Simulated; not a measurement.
# Mo_Na (+3) in a 56-atom cell of Na2MoO4 (Fd-3m)

Wanted: the geometry of Mo_Na at charge +3 in Na2MoO4 (Fd-3m), and the states that it brings. We take a cell of 56 host atoms with 1 Na taken out and 1 Mo put in.

Main program and level: unnamed code; plane-wave PAW DFT, PBEsol; relaxation and single points of a defect supercell at fixed charge in a uniform background.

## (1) The structure

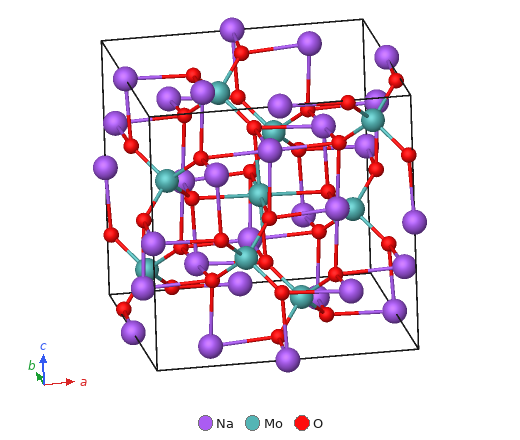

Start, viewed slightly off an axis; sodium purple, molybdenum teal, oxygen red. Some periodic images of atoms are drawn too.

The cell holds 56 atoms: 15 Na, 9 Mo and 32 O. Its edges and angles: a = 9.086 Å, b = 9.086 Å, c = 9.086 Å, α = 90.0°, β = 90.0°, γ = 90.0°. It derives from Na2MoO4 (space group Fd-3m). Nearest the centre at fractional (0.375, 0.625, 0.875): Mo14 at 0.00 Å, O25 at 2.39 Å, O44 at 2.39 Å, O34 at 2.39 Å, O54 at 2.39 Å, O50 at 2.39 Å, O30 at 2.39 Å, Na7 at 3.21 Å. The cell carries charge +3.

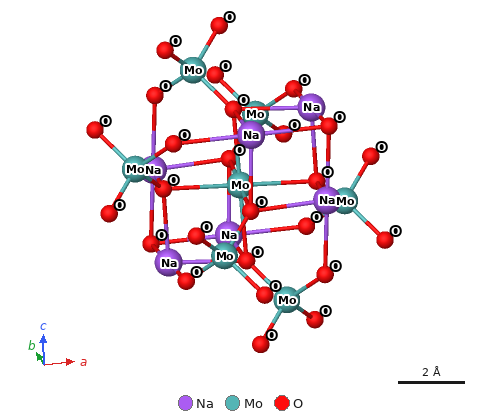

The atoms within 5 Å of the centre.

Screening for the image-charge correction: ε∞ = 2.94, ε0 = 6.43, from a response run on this crystal (DFPT, PBEsol) at that run's own cell.

The cell's shortest repeat is 9.1 Å.

## (2) Geometry, PBEsol

Each atom starts 0.05 Å or so off its site in a random direction: a symmetric start keeps its symmetry, and would miss off-centre moves and Jahn–Teller distortions. Forces are taken at one point at (¼, ¼, ¼). The cell holds 3 electrons fewer than the neutral one, with a uniform background that keeps it neutral on the whole.

A first try with fixed occupations did not converge (80 cycles in all, 36 s). This run has a Fermi–Dirac width of 0.01 eV.

The input, qp3.relax_smeared/input.yaml:

```yaml
crystal:
  lattice:
    - [9.08573038, 0.0, 0.0]
    - [0.0, 9.08573038, 0.0]
    - [0.0, 0.0, 9.08573038]
  atoms:
    - { symbol: Na, position: [0.125, 0.125, 0.125] }
    - { symbol: Na, position: [0.125, 0.625, 0.625] }
    - { symbol: Na, position: [0.625, 0.125, 0.625] }
    - { symbol: Na, position: [0.625, 0.625, 0.125] }
    - { symbol: Na, position: [0.125, 0.375, 0.375] }
    - { symbol: Na, position: [0.125, 0.875, 0.875] }
    - { symbol: Na, position: [0.625, 0.375, 0.875] }
    - { symbol: Na, position: [0.625, 0.875, 0.375] }
    - { symbol: Na, position: [0.375, 0.375, 0.125] }
    - { symbol: Na, position: [0.375, 0.875, 0.625] }
    - { symbol: Na, position: [0.875, 0.375, 0.625] }
    - { symbol: Na, position: [0.875, 0.875, 0.125] }
    - { symbol: Na, position: [0.375, 0.125, 0.375] }
    - { symbol: Na, position: [0.375, 0.625, 0.875] }
    - { symbol: Na, position: [0.875, 0.125, 0.875] }
    - { symbol: Na, position: [0.875, 0.625, 0.375] }
    - { symbol: Mo, position: [0.0, 0.0, 0.5] }
    - { symbol: Mo, position: [0.0, 0.5, 0.0] }
    - { symbol: Mo, position: [0.5, 0.0, 0.0] }
    - { symbol: Mo, position: [0.5, 0.5, 0.5] }
    - { symbol: Mo, position: [0.25, 0.25, 0.75] }
    - { symbol: Mo, position: [0.25, 0.75, 0.25] }
    - { symbol: Mo, position: [0.75, 0.25, 0.25] }
    - { symbol: Mo, position: [0.75, 0.75, 0.75] }
    - { symbol: O, position: [0.36275759, 0.36275759, 0.86275759] }
    - { symbol: O, position: [0.36275759, 0.86275759, 0.36275759] }
    - { symbol: O, position: [0.86275759, 0.36275759, 0.36275759] }
    - { symbol: O, position: [0.86275759, 0.86275759, 0.86275759] }
    - { symbol: O, position: [0.38724241, 0.11275759, 0.11275759] }
    - { symbol: O, position: [0.38724241, 0.61275759, 0.61275759] }
    - { symbol: O, position: [0.88724241, 0.11275759, 0.61275759] }
    - { symbol: O, position: [0.88724241, 0.61275759, 0.11275759] }
    - { symbol: O, position: [0.11275759, 0.11275759, 0.38724241] }
    - { symbol: O, position: [0.11275759, 0.61275759, 0.88724241] }
    - { symbol: O, position: [0.61275759, 0.11275759, 0.88724241] }
    - { symbol: O, position: [0.61275759, 0.61275759, 0.38724241] }
    - { symbol: O, position: [0.11275759, 0.38724241, 0.11275759] }
    - { symbol: O, position: [0.11275759, 0.88724241, 0.61275759] }
    - { symbol: O, position: [0.61275759, 0.38724241, 0.61275759] }
    - { symbol: O, position: [0.61275759, 0.88724241, 0.11275759] }
    - { symbol: O, position: [0.13724241, 0.13724241, 0.86275759] }
    - { symbol: O, position: [0.13724241, 0.63724241, 0.36275759] }
    - { symbol: O, position: [0.63724241, 0.13724241, 0.36275759] }
    - { symbol: O, position: [0.63724241, 0.63724241, 0.86275759] }
    - { symbol: O, position: [0.13724241, 0.36275759, 0.63724241] }
    - { symbol: O, position: [0.13724241, 0.86275759, 0.13724241] }
    - { symbol: O, position: [0.63724241, 0.36275759, 0.13724241] }
    - { symbol: O, position: [0.63724241, 0.86275759, 0.63724241] }
    - { symbol: O, position: [0.38724241, 0.38724241, 0.38724241] }
    - { symbol: O, position: [0.38724241, 0.88724241, 0.88724241] }
    - { symbol: O, position: [0.88724241, 0.38724241, 0.88724241] }
    - { symbol: O, position: [0.88724241, 0.88724241, 0.38724241] }
    - { symbol: O, position: [0.36275759, 0.13724241, 0.63724241] }
    - { symbol: O, position: [0.36275759, 0.63724241, 0.13724241] }
    - { symbol: O, position: [0.86275759, 0.13724241, 0.13724241] }
    - { symbol: O, position: [0.86275759, 0.63724241, 0.63724241] }
  supercell: [1, 1, 1]
  defects: [{ substitution: { at: 13, symbol: Mo } }]
total_charge: 3
basis:
  ecutwfc: 420
  xc_grid: 2
hamiltonian:
  xc: pbesol
kpoints:
  mp_grid: { grid: [1, 1, 1], shift: [0.25, 0.25, 0.25] }
scf:
  occupations: { method: fermi_dirac, width: 0.01 }
  max_iter: 80
output:
  forces: true
  charged_corrections: { epsilon: 2.94, static_epsilon: 6.43 }
relax:
  f_tol: 0.02
  max_steps: 80
  random_displacement: { amplitude: 0.05, seed: 7539 }
checkpoint:
  write: "../qp3.relax_smeared.run"
  compress: false
  write_wavefunctions: true
  write_every: 100000
```

On the command line:

```
> dft run input.yaml --threads 4 --pin off --max-ram 7536MiB --backend cpu --events-out ev --progress --plain --runs-dir out
```

Numbers of over 12 decimals in the logs are rounded to 6 here.

What it wrote:

```text
[... repeated set-up lines and file paths are left out, and long positions are rounded to six places ...]
Engine: dft, aarch64-unknown-linux-gnu
Pseudopotentials: kind: paw
Pseudopotential: Na, paw, valence charge 9, recommended cutoff 420 eV (normal), Na.paw
Pseudopotential: Mo, paw, valence charge 14, recommended cutoff 420 eV (normal), Mo.paw
Pseudopotential: O, paw, valence charge 6, recommended cutoff 420 eV (normal), O.paw
Functional definition: PBEsol
  exchange = pbesol_x
  correlation = pbesol_c
Crystal: 56 atoms, lattice volume = 750.032 Å³
Basis set: ecut = 420 eV, 14771 PW (Γ), exchange–correlation on 128×128×128 points (8 copies of the dense FFT grid, shifted against one another)
Bands: 281, of which v1, the nominal top of the filled ones, is band 225 counted from 1 (224 counted from 0)
Symmetry: 1 space group operations
k-points: 1
Non-local potential: Na, projectors of the file, l = 0: 3, l = 1: 2, l = 2: 1
Non-local potential: Mo, projectors of the file, l = 0: 3, l = 1: 2, l = 2: 2, l = 3: 1
Non-local potential: O, projectors of the file, l = 0: 2, l = 1: 2, l = 2: 1
PAW form: soft (Blöchl's): semilocal exchange-correlation on the pseudo side does not see the compensation charge
PAW frozen core: Na, regenerated for the run's functional, and the local potential with it (the file was generated under x = pbe(κ = 0.804, μ = 0.219515), c = pbe(β = 0.066725))
PAW frozen core: Mo, regenerated for the run's functional, and the local potential with it (the file was generated under x = pbe(κ = 0.804, μ = 0.219515), c = pbe(β = 0.066725))
PAW frozen core: O, regenerated for the run's functional, and the local potential with it (the file was generated under x = pbe(κ = 0.804, μ = 0.219515), c = pbe(β = 0.066725))
PAW one-centre angular grid: Na, 110 points (default); XC on 64 Gauss nodes
PAW one-centre angular grid: Mo, 590 points (default); XC on 64 Gauss nodes
PAW one-centre angular grid: O, 110 points (default); XC on 64 Gauss nodes
Initial density: superposition of atomic densities (neutral atoms scaled as one to the charged cell's electrons: chi_scale 0, normalization atom), corrected by the library's trained network
Initial wavefunctions: pseudopotential atomic-orbital guess
Functional: x = pbesol(κ = 0.804, μ = 0.123457), c = pbesol(β = 0.046)
SCF iter   1: F=—  HF=-84211.958501 eV  |F-HF|=—  |Δ(HF+E_count)|=         —  Δρ=2.95e-2  dr2=1.58e1  ethr=1.77e-3  ⟨swp⟩=6.0  Hψ=979  notcnv=0  defer=34
preconditioner: auto → LDOS  [insulator: Δε(μ)=0.055 eV  Ē_g=15.105 eV  σ=0.010 eV  W_gap=0.88  n_scr=202 (ndim 8)  ℏωp=25.3 eV  f_vac=0.043  D(μ)=23.95/eV (n_scr^D=178)  ε∞_Penn≈3.8  β→1.0]
SCF iter   2: F=—  HF=-84214.255962 eV  |F-HF|=—  |Δ(HF+E_count)|=    2.30e0  Δρ=5.53e-2  dr2=2.47e1  ethr=1.77e-3  ⟨swp⟩=3.0  Hψ=556  notcnv=0  defer=45
SCF iter   3: F=—  HF=-84210.521862 eV  |F-HF|=—  |Δ(HF+E_count)|=    3.73e0  Δρ=3.68e-2  dr2=8.00e0  ethr=1.77e-3  ⟨swp⟩=2.0  Hψ=531  notcnv=0  defer=50
SCF iter   4: F=—  HF=-84209.443114 eV  |F-HF|=—  |Δ(HF+E_count)|=    1.08e0  Δρ=3.13e-2  dr2=1.36e1  ethr=1.77e-3  ⟨swp⟩=2.0  Hψ=554  notcnv=0  defer=51
SCF iter   5: F=—  HF=-84209.371213 eV  |F-HF|=—  |Δ(HF+E_count)|=   7.19e-2  Δρ=1.65e-2  dr2=2.12e0  ethr=1.77e-3  ⟨swp⟩=2.0  Hψ=239  notcnv=0  defer=51
SCF iter   6: F=—  HF=-84209.216357 eV  |F-HF|=—  |Δ(HF+E_count)|=   1.55e-1  Δρ=1.50e-2  dr2=1.34e0  ethr=4.71e-4  ⟨swp⟩=2.0  Hψ=334  notcnv=0  defer=45
SCF iter   7: F=—  HF=-84209.133319 eV  |F-HF|=—  |Δ(HF+E_count)|=   8.30e-2  Δρ=1.32e-2  dr2=6.53e-1  ethr=2.97e-4  ⟨swp⟩=2.0  Hψ=241  notcnv=0  defer=45
SCF iter   8: F=—  HF=-84209.237707 eV  |F-HF|=—  |Δ(HF+E_count)|=   1.04e-1  Δρ=4.38e-2  dr2=4.28e1  ethr=1.45e-4  ⟨swp⟩=2.0  Hψ=535  notcnv=0  defer=45  recentre
SCF iter   9: F=—  HF=-84209.103543 eV  |F-HF|=—  |Δ(HF+E_count)|=   1.34e-1  Δρ=1.69e-2  dr2=1.23e0  ethr=1.45e-4  ⟨swp⟩=2.0  Hψ=248  notcnv=0  defer=45
SCF iter  10: F=—  HF=-84209.108407 eV  |F-HF|=—  |Δ(HF+E_count)|=   4.86e-3  Δρ=8.35e-3  dr2=5.74e-1  ethr=1.45e-4  ⟨swp⟩=2.0  Hψ=326  notcnv=0  defer=45
SCF iter  11: F=—  HF=-84209.093257 eV  |F-HF|=—  |Δ(HF+E_count)|=   1.52e-2  Δρ=8.58e-3  dr2=3.92e-1  ethr=1.28e-4  ⟨swp⟩=2.0  Hψ=241  notcnv=0  defer=45
SCF iter  12: F=—  HF=-84209.073615 eV  |F-HF|=—  |Δ(HF+E_count)|=   1.96e-2  Δρ=5.69e-3  dr2=1.37e-1  ethr=8.72e-5  ⟨swp⟩=2.0  Hψ=237  notcnv=0  defer=45
SCF iter  13: F=—  HF=-84209.066380 eV  |F-HF|=—  |Δ(HF+E_count)|=   7.24e-3  Δρ=4.46e-3  dr2=1.25e-1  ethr=3.04e-5  ⟨swp⟩=2.0  Hψ=325  notcnv=0  defer=45
SCF iter  14: F=—  HF=-84209.064620 eV  |F-HF|=—  |Δ(HF+E_count)|=   1.76e-3  Δρ=4.19e-3  dr2=1.26e-1  ethr=2.77e-5  ⟨swp⟩=2.0  Hψ=238  notcnv=0  defer=45
SCF iter  15: F=—  HF=-84209.067092 eV  |F-HF|=—  |Δ(HF+E_count)|=   2.47e-3  Δρ=6.22e-3  dr2=2.21e-1  ethr=2.77e-5  ⟨swp⟩=1.0  Hψ=236  notcnv=0  defer=45
SCF iter  16: F=—  HF=-84209.060960 eV  |F-HF|=—  |Δ(HF+E_count)|=   6.13e-3  Δρ=2.77e-3  dr2=8.47e-2  ethr=2.77e-5  ⟨swp⟩=1.0  Hψ=236  notcnv=0  defer=45
SCF iter  17: F=—  HF=-84209.061045 eV  |F-HF|=—  |Δ(HF+E_count)|=   8.57e-5  Δρ=4.43e-3  dr2=8.78e-2  ethr=1.88e-5  ⟨swp⟩=2.0  Hψ=243  notcnv=0  defer=45
SCF iter  18: F=—  HF=-84209.059835 eV  |F-HF|=—  |Δ(HF+E_count)|=   1.21e-3  Δρ=3.87e-3  dr2=6.30e-2  ethr=1.88e-5  ⟨swp⟩=1.0  Hψ=236  notcnv=0  defer=45
SCF iter  19: F=—  HF=-84209.056562 eV  |F-HF|=—  |Δ(HF+E_count)|=   3.27e-3  Δρ=1.75e-3  dr2=1.23e-2  ethr=1.40e-5  ⟨swp⟩=2.0  Hψ=237  notcnv=0  defer=45
SCF iter  20: F=—  HF=-84209.056362 eV  |F-HF|=—  |Δ(HF+E_count)|=   2.00e-4  Δρ=1.32e-3  dr2=8.94e-3  ethr=2.74e-6  ⟨swp⟩=1.0  Hψ=236  notcnv=0  defer=45
SCF iter  21: F=—  HF=-84209.063889 eV  |F-HF|=—  |Δ(HF+E_count)|=   7.53e-3  Δρ=3.41e-4  dr2=4.43e-4  ethr=1.99e-6  ⟨swp⟩=1.0  Hψ=281  notcnv=0  defer=45
SCF iter  22: F=—  HF=-84209.063881 eV  |F-HF|=—  |Δ(HF+E_count)|=   8.06e-6  Δρ=2.92e-4  dr2=3.20e-4  ethr=9.85e-8  ⟨swp⟩=1.0  Hψ=236  notcnv=0  defer=45
SCF iter  23: F=—  HF=-84209.063872 eV  |F-HF|=—  |Δ(HF+E_count)|=   8.56e-6  Δρ=1.28e-4  dr2=5.81e-5  ethr=7.11e-8  ⟨swp⟩=1.0  Hψ=236  notcnv=0  defer=45
SCF iter  24: F=—  HF=-84209.063873 eV  |F-HF|=—  |Δ(HF+E_count)|=   1.03e-6  Δρ=9.03e-5  dr2=3.24e-5  ethr=1.29e-8  ⟨swp⟩=2.0  Hψ=237  notcnv=0  defer=45
SCF iter  25: F=—  HF=-84209.063874 eV  |F-HF|=—  |Δ(HF+E_count)|=   4.17e-7  Δρ=7.43e-5  dr2=1.89e-5  ethr=7.20e-9  ⟨swp⟩=1.0  Hψ=236  notcnv=0  defer=45
SCF iter  26: F=-84209.063873 eV  HF=-84209.063874 eV  |F-HF|=7.96e-7  |Δ(HF+E_count)|=   3.87e-9  Δρ=2.56e-5  dr2=2.46e-6  ethr=2.22e-9  ⟨swp⟩=2.0  Hψ=722  notcnv=0
SCF 1 converged in 26 iterations: F = -84209.063873 eV  dr2 = 2.46e-6
[...]
SCF iter  13: F=—  HF=-84215.364484 eV  |F-HF|=—  |Δ(HF+E_count)|=   6.76e-7  Δρ=7.84e-5  dr2=1.22e-4  ethr=2.84e-8  ⟨swp⟩=1.0  Hψ=237  notcnv=0  defer=44
SCF iter  14: F=—  HF=-84215.364478 eV  |F-HF|=—  |Δ(HF+E_count)|=   5.69e-6  Δρ=7.78e-5  dr2=1.19e-4  ethr=2.71e-8  ⟨swp⟩=1.0  Hψ=237  notcnv=0  defer=44
SCF iter  15: F=—  HF=-84215.364488 eV  |F-HF|=—  |Δ(HF+E_count)|=   9.35e-6  Δρ=7.41e-5  dr2=1.06e-4  ethr=2.64e-8  ⟨swp⟩=1.0  Hψ=237  notcnv=0  defer=44
SCF iter  16: F=—  HF=-84215.364467 eV  |F-HF|=—  |Δ(HF+E_count)|=   2.07e-5  Δρ=7.32e-5  dr2=9.80e-5  ethr=2.35e-8  ⟨swp⟩=1.0  Hψ=237  notcnv=0  defer=44
SCF iter  17: F=—  HF=-84215.368499 eV  |F-HF|=—  |Δ(HF+E_count)|=   4.03e-3  Δρ=7.24e-5  dr2=8.99e-5  ethr=2.18e-8  ⟨swp⟩=2.0  Hψ=453  notcnv=0  defer=44
SCF iter  18: F=—  HF=-84215.368499 eV  |F-HF|=—  |Δ(HF+E_count)|=   3.70e-8  Δρ=6.66e-5  dr2=8.11e-5  ethr=2.00e-8  ⟨swp⟩=1.0  Hψ=237  notcnv=0  defer=44
SCF iter  19: F=—  HF=-84215.368499 eV  |F-HF|=—  |Δ(HF+E_count)|=   5.85e-7  Δρ=6.27e-5  dr2=6.79e-5  ethr=1.80e-8  ⟨swp⟩=1.0  Hψ=237  notcnv=0  defer=44
SCF iter  20: F=—  HF=-84215.368497 eV  |F-HF|=—  |Δ(HF+E_count)|=   1.51e-6  Δρ=6.57e-5  dr2=5.78e-5  ethr=1.51e-8  ⟨swp⟩=1.0  Hψ=237  notcnv=0  defer=44
[...]
SCF iter  39: F=—  HF=-84215.368490 eV  |F-HF|=—  |Δ(HF+E_count)|=   6.06e-8  Δρ=8.89e-6  dr2=8.51e-7  ethr=3.63e-10  ⟨swp⟩=2.0  Hψ=336  notcnv=0  defer=44
SCF iter  40: F=—  HF=-84215.368490 eV  |F-HF|=—  |Δ(HF+E_count)|=   3.37e-8  Δρ=1.09e-5  dr2=7.98e-7  ethr=1.89e-10  ⟨swp⟩=2.0  Hψ=336  notcnv=0  defer=44
SCF iter  41: F=—  HF=-84215.368490 eV  |F-HF|=—  |Δ(HF+E_count)|=   6.43e-9  Δρ=1.30e-5  dr2=1.03e-6  ethr=1.77e-10  ⟨swp⟩=1.0  Hψ=237  notcnv=0  defer=44
SCF iter  42: F=—  HF=-84215.368490 eV  |F-HF|=—  |Δ(HF+E_count)|=   1.86e-8  Δρ=8.08e-6  dr2=6.16e-7  ethr=1.77e-10  ⟨swp⟩=1.0  Hψ=237  notcnv=0  defer=44
SCF iter  43: F=—  HF=-84215.368490 eV  |F-HF|=—  |Δ(HF+E_count)|=   6.13e-9  Δρ=6.60e-6  dr2=4.82e-7  ethr=1.37e-10  ⟨swp⟩=1.0  Hψ=237  notcnv=0  defer=44
SCF iter  44: F=—  HF=-84215.368490 eV  |F-HF|=—  |Δ(HF+E_count)|=   1.10e-8  Δρ=6.74e-6  dr2=4.29e-7  ethr=1.07e-10  ⟨swp⟩=2.0  Hψ=238  notcnv=0  defer=44
SCF iter  45: F=—  HF=-84215.368490 eV  |F-HF|=—  |Δ(HF+E_count)|=   1.20e-8  Δρ=4.59e-6  dr2=2.78e-7  ethr=9.53e-11  ⟨swp⟩=1.0  Hψ=237  notcnv=0  defer=44
SCF iter  46: F=—  HF=-84215.368490 eV  |F-HF|=—  |Δ(HF+E_count)|=   5.01e-9  Δρ=4.74e-6  dr2=2.61e-7  ethr=6.17e-11  ⟨swp⟩=1.0  Hψ=237  notcnv=0  defer=44
SCF iter  47: F=—  HF=-84215.368490 eV  |F-HF|=—  |Δ(HF+E_count)|=   1.25e-8  Δρ=4.65e-6  dr2=2.27e-7  ethr=5.80e-11  ⟨swp⟩=1.0  Hψ=237  notcnv=0  defer=44
SCF iter  48: F=—  HF=-84215.368490 eV  |F-HF|=—  |Δ(HF+E_count)|=   4.53e-9  Δρ=3.82e-6  dr2=1.83e-7  ethr=5.04e-11  ⟨swp⟩=1.0  Hψ=237  notcnv=0  defer=44
SCF iter  49: F=—  HF=-84215.368490 eV  |F-HF|=—  |Δ(HF+E_count)|=   5.11e-9  Δρ=2.93e-6  dr2=1.51e-7  ethr=4.06e-11  ⟨swp⟩=1.0  Hψ=237  notcnv=0  defer=44
SCF iter  50: F=—  HF=-84215.368490 eV  |F-HF|=—  |Δ(HF+E_count)|=   1.14e-8  Δρ=2.63e-6  dr2=1.05e-7  ethr=3.36e-11  ⟨swp⟩=1.0  Hψ=237  notcnv=0  defer=44
SCF iter  51: F=—  HF=-84215.368490 eV  |F-HF|=—  |Δ(HF+E_count)|=   3.67e-9  Δρ=3.89e-6  dr2=1.23e-7  ethr=2.22e-11  ⟨swp⟩=3.0  Hψ=601  notcnv=0
SCF iter  52: F=-84215.368490 eV  HF=-84215.368490 eV  |F-HF|=6.93e-8  |Δ(HF+E_count)|=   2.60e-9  Δρ=2.58e-6  dr2=7.87e-8  ethr=2.22e-11  ⟨swp⟩=2.0  Hψ=610  notcnv=0
SCF 6 converged in 52 iterations: F = -84215.368490 eV  dr2 = 7.87e-8
relax step   6: F+E_penalty+E_count = -84215.36848976 eV  Δ(F+E_penalty+E_count) = -1.556e-3 eV  max|allowed force component| = 1.373e-2 eV/Å  Δτ_max = 0.0081 Å  (52 SCF iters, accepted)
NSCF: frozen V_eff on 1 k-points
the band table was solved once a step of the walk had ended and its energy, with any forces and stress, was formed, with the checks that follow a solve (1039 applications of the Hamiltonian). They found nothing against the state; [...]
SCF converged after 52 iterations
Free energy (F): -84215.368490 eV
Harris-Foulkes:  -84215.368490 eV  (|F-HF|=6.93e-8)
Internal energy: -84215.334926 eV  (E = F + TS)
E sigma→0 (E₀):  -84215.351708 eV
Entropy (-TS):   -0.033564 eV (-0.599 meV/atom)
Fermi energy:    7.152208 eV
--- Per-component energies (eV) ---
  E_band       = -5525.556548
  E_kinetic    = 11292.379780
  E_local      = -42135.882488  (includes V_loc(G=0)·N_el)
  E_nonlocal   = 4561.263973
  E_hartree    = 14749.405421
  E_xc         = -4504.559012
  E_vxc        = -5732.294017  (∫ρ·V_xc dr)
  E_paw        = -36952.141605  (= ΣΔE_a)
  E_vpaw       = -3009.912636  (= ΣTr[D̂ρ^β])
  E_aug_tail   = 0.078161  (compensation charges beyond the density's cutoff)
  E_ewald      = -31229.712469
  E_core_change = 3.833314  (= ΣΔE_core)
  E_smearing   = -0.033564  (= −TS)
  E_closure    = -0.000000  (closes the sum)
  E_deformation_potential = 42.768026  (in the stress; not in F)
  Σ components = -84215.368490   (vs F -84215.368490, Δ=0.00e0)
--- Forces (eV/Å), atoms counted from 1 ---
  atom   1  Na     0.00250620    -0.00136042     0.00201737
  atom   2  Na     0.00318384     0.00384485     0.00326563
  [... 3 atoms left out ...]
  atom   6  Na     0.00304656    -0.00253462    -0.00345745
  [... 3 atoms left out ...]
  atom  10  Na    -0.00274945    -0.00204798     0.00383210
  [... 3 atoms left out ...]
  atom  14  Mo     0.00260461    -0.00407357    -0.00058423
  [... 10 atoms left out ...]
  atom  25  O     -0.01171144     0.00311944    -0.00933026
  [... 4 atoms left out ...]
  atom  30  O      0.00738865    -0.00951165     0.00272508
  [... 3 atoms left out ...]
  atom  34  O      0.00663044    -0.00940357     0.00997269
  [... 9 atoms left out ...]
  atom  44  O     -0.00790818     0.00745849    -0.00871763
  [... 5 atoms left out ...]
  atom  50  O      0.00800750    -0.00013954     0.00690411
  [... 3 atoms left out ...]
  atom  54  O     -0.00687487     0.00981378    -0.00041250
  [... 2 atoms left out ...]
  max |Σ_I F_I| component: 9.95e-5 eV/Å
--- Charged-cell corrections in eV (Makov–Payne, q = +3.000 e, ε = 6.430) ---
  F (periodic)     = -84215.368490  (uncorrected; the corrections below are reported, never added to it)
  E_corr1          = +3.147012  (monopole, q²α_M/2εL)
  F Makov-Payne    = -84212.221478  (F + E_corr1; no measured alignment; for a localised charge, not one spread in a band: unchecked)
  no potential alignment in this run, which stands beside a crystal: run the host's input off dft write-host-input, and read the two finished runs by dft place-levels (neither reads a slab, a wire or a sheet, whose cell leaves a vacuum)
--- Band table (eV) ---
  k-point 0: bands = ["-55.8944", "-55.8939", "-55.8932", "-55.8928", [... 273 left out ...] "13.7030", "13.7194", "13.9212", "14.3072"]
--- Relaxed structure (6 steps of the walk, 6 accepted, 0 SCFs on fresh bases) ---
  F+E_penalty+E_count = -84215.36848976 eV   max|allowed force component| = 1.373e-2 eV/Å
  atoms:
    - { symbol: Na, position: [0.119037, 0.124831, 0.129851] }
    - { symbol: Na, position: [0.117027, 0.632008, 0.616418] }
    [... 3 atoms left out ...]
    - { symbol: Na, position: [0.117004, 0.882618, 0.866895] }
    [... 3 atoms left out ...]
    - { symbol: Na, position: [0.367512, 0.882525, 0.616289] }
    [... 3 atoms left out ...]
    - { symbol: Mo, position: [0.374871, 0.624772, 0.874235] }
    [... 10 atoms left out ...]
    - { symbol: O, position: [0.365586, 0.402260, 0.864978] }
    [... 4 atoms left out ...]
    - { symbol: O, position: [0.384364, 0.615381, 0.651822] }
    [... 3 atoms left out ...]
    - { symbol: O, position: [0.152427, 0.615500, 0.883657] }
    [... 9 atoms left out ...]
    - { symbol: O, position: [0.597377, 0.634038, 0.864799] }
    [... 5 atoms left out ...]
    - { symbol: O, position: [0.384231, 0.847210, 0.883495] }
    [... 3 atoms left out ...]
    - { symbol: O, position: [0.365391, 0.634081, 0.096630] }
    [... 2 atoms left out ...]
```

Wall time 1.9 min (4 threads of Arm Neoverse V2, shared host); peak memory 1.4 GiB.

(Part 1 of 2 ends here.)

[Logs are printed without paths, hosts, clocks, repeated set-up lines and the standing remarks that a program may print on its own settings, such as how far it seeks lower states.]

[Hosts, paths, dates, database ids (printed as entryN), source tags and the programs' standing remarks are cut or masked in the printed files.]

[A defect's name tells the site on which it was built; relaxed atoms can leave that site.]

[For some hosts the program warned that the k-mesh of the response run may be too coarse for force constants and the static dielectric constant; such warnings are not shown here.]
